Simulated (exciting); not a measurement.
The Zr L₃ edge of atom 3 in Ba2ZrO4, space group I4/mmm, with 4 O at 2.10 Å and 2 O at 2.34 Å (distorted octahedral, site symmetry 4/mmm), was computed at 2 levels: exchange and screened direct term (singlet BSE) and independent particles. Common settings: exciting, all-electron LAPW+lo, LDA, 2×2×3 shifted k points, 70 conduction bands, |G+q| up to 3 bohr⁻¹ (2 in the exchange term), full RPA screening with nempty = 103, Lorentzian half width 0.79 eV.

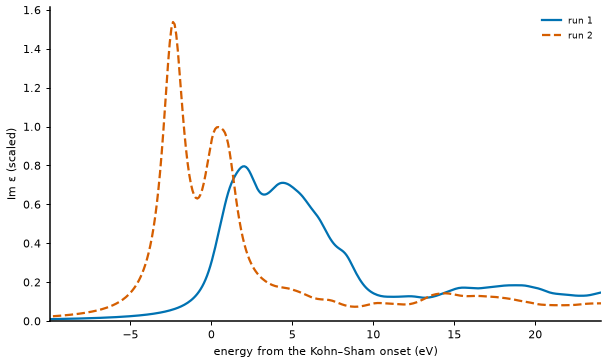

Energy from the Kohn–Sham onset, core level to the lowest empty state found on the meshes used; all runs on one relative scale.

**Question.** Which run is which, and why?

Run 1: independent particles; highest local maximum in the window at 2.0 eV. Run 2: exchange and screened direct term (singlet BSE); highest local maximum in the window at -2.4 eV. The attractive direct term pulls weight down: the curves pass 0.23 at -0.3 and -4.3 eV in the order of the runs. Fine structure above the first lines is partly noise of the 12-point mesh.

Measured cost of this study's runs, whether or not they are used above (exciting, LDA, LAPW, Ba2ZrO4, 7 atoms), on shared hosts:

| run | k-mesh | empty bands | hardware | runs | wall time |
| --- | --- | --- | --- | --- | --- |
| SCF | 3×3×4 | – | 4 MPI ranks of Arm Neoverse N1 | 2 | 4.2 to 4.3 min each |
| core-level BSE | 2×2×3 | 70 | 4 MPI ranks of Arm Neoverse N1 | 1 | 28 min |
| independent-particle core spectrum, from stored matrix elements | 2×2×3 | 70 | 4 threads of Arm Neoverse N1 | 1 | 3 s |
| core-level BSE without the direct term, from stored matrix elements | 2×2×3 | 70 | 4 threads of Arm Neoverse N1 | 1 | 32 s |
| core-level BSE (altered settings) | 2×2×3 | 70 | 4 MPI ranks of Arm Neoverse N1 | 1 | 22 min |
| SCF (altered settings) | 3×3×4 | – | 4 MPI ranks of Arm Neoverse N1 | 1 | 4.2 min |
| core-level BSE (altered settings) | 1×1×2 | 70 | 2 MPI ranks × 2 threads of Arm Neoverse N1 | 1 | 3.5 min |

Each time is that of one step. Some steps read the files of earlier runs, which need not all be listed here.

[Hosts, paths, dates, database ids (printed as entryN), source tags and the programs' standing remarks are cut or masked in the printed files.]
